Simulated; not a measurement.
# Relaxation around Na on the Mg site in MgF₂

Na on the Mg site in MgF₂, a crystal with space group P4₂/mnm: charge state +1, in a supercell of 72 atoms. The atoms were relaxed with PBEsol.

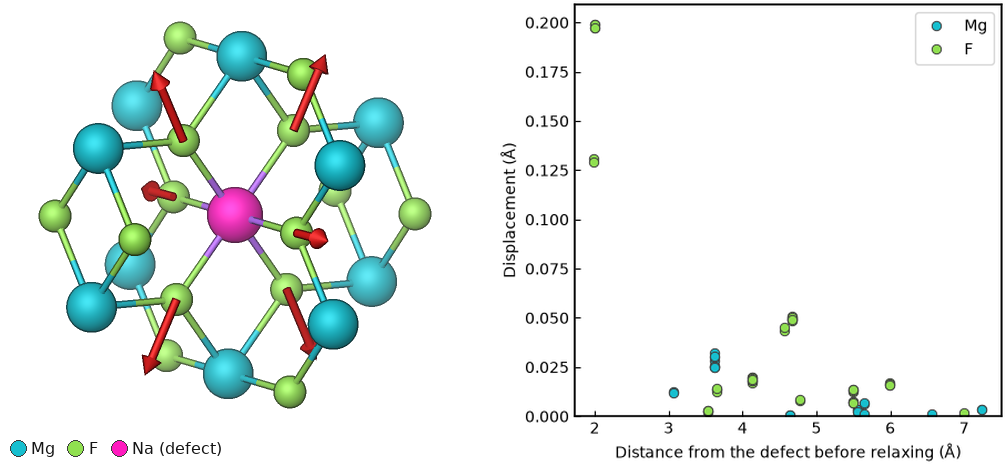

Left: the surroundings of the defect before relaxing, with arrows 8 times as long as the displacements. Right: how far each other atom moves.

The nearest neighbours of the Na atom are six F. Their distance from it grows from 2.00 to 2.17 Å on average. They don't all do so alike: afterwards they lie between 2.12 and 2.20 Å away. The largest displacement of another atom is 0.20 Å; beyond 4.6 Å, half the shortest distance between a defect and its periodic image, no atom moves by more than 0.06 Å.

The run (relaxation of atoms, PBEsol, NaMg23F48, 72 atoms, charge +1, k-mesh 1×1×1, cutoff 420 eV) took 99 s on 4 threads of Arm Neoverse V1, shared host.
